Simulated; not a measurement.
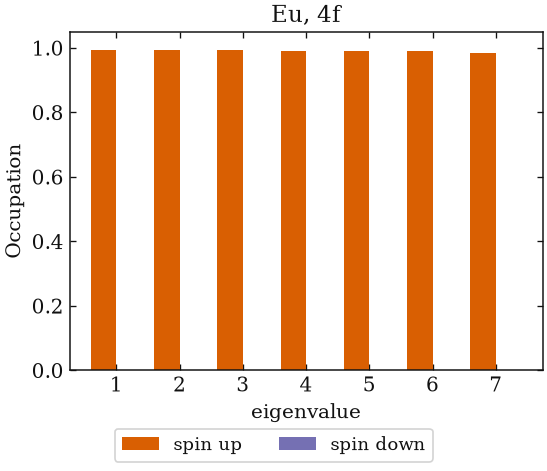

Eigenvalues of the local occupation matrix of the f shell (Löwdin-orthogonalised atomic projectors). System: EuY₃, space group I4/mmm, 4 atoms in the cell, EuY3 type. Computed with an electronic-structure code: DFT LDA+U, scalar-relativistic, plane waves, PAW, Ueff = 6 eV on Eu f, spin-polarised, 8×8×8 k mesh, Gaussian smearing of 0.05 eV.

Counting eigenvalues over 0.6 as filled, Eu has 7 filled f states (f⁷), 7 up and 0 down; the eigenvalues sum to 6.9.

Spin-orbit coupling is left out, which matters for Eu. Open shells can settle in several states, and this one need not be the lowest.

Timing: the LDA+U single point behind this (4 atoms in its input) took 9.8 s on 4 threads of Arm Neoverse V2, with a peak memory of 0.94 GiB. The host was shared with other jobs. The program was a development build.
